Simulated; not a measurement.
# Atoms in Sc₂FeS₄

Sc₂FeS₄ in the cubic space group Fd3̄m, with a = 10.332 Å. Cell and atoms were relaxed with PBEsol.

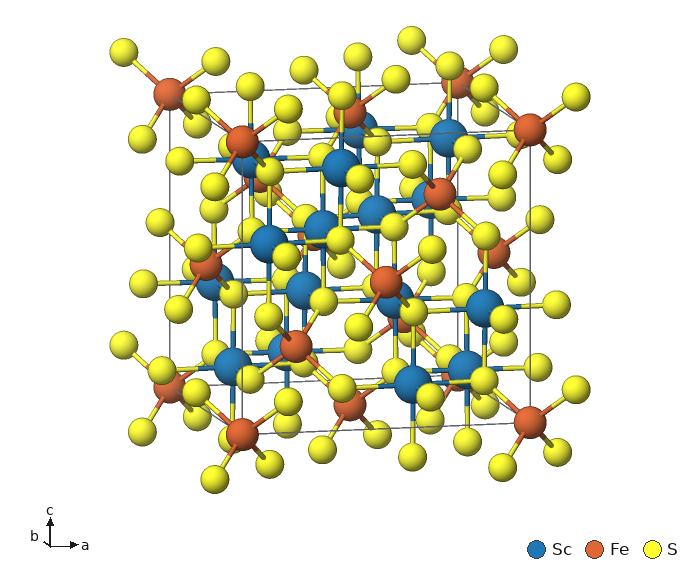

Thin lines mark the conventional cell. Atoms beyond the cell are drawn where they complete the neighbours of those inside.

Each Sc has six S neighbours, 2.56 Å away, at the corners of an octahedron. Around each Fe lie four S, at the corners of a regular tetrahedron, 2.28 Å away. The ScS₆ octahedra share edges with one another. No two FeS₄ tetrahedra have an atom in common. Each S is bound to one Fe and three Sc. The bonds link all atoms into one three-dimensional net.

With 8 formula units in a cell of 1102.9 Å³ the density is 3.30 g/cm³. The relaxed cell's volume is 4.8 % smaller than the measured one.

Run time: 67 s on 4 threads of Arm Neoverse V2, shared host (cell relaxation, PBEsol, spin-polarised, Sc2FeS4, 14 atoms, k-mesh 5×5×5, cutoff 420 eV).
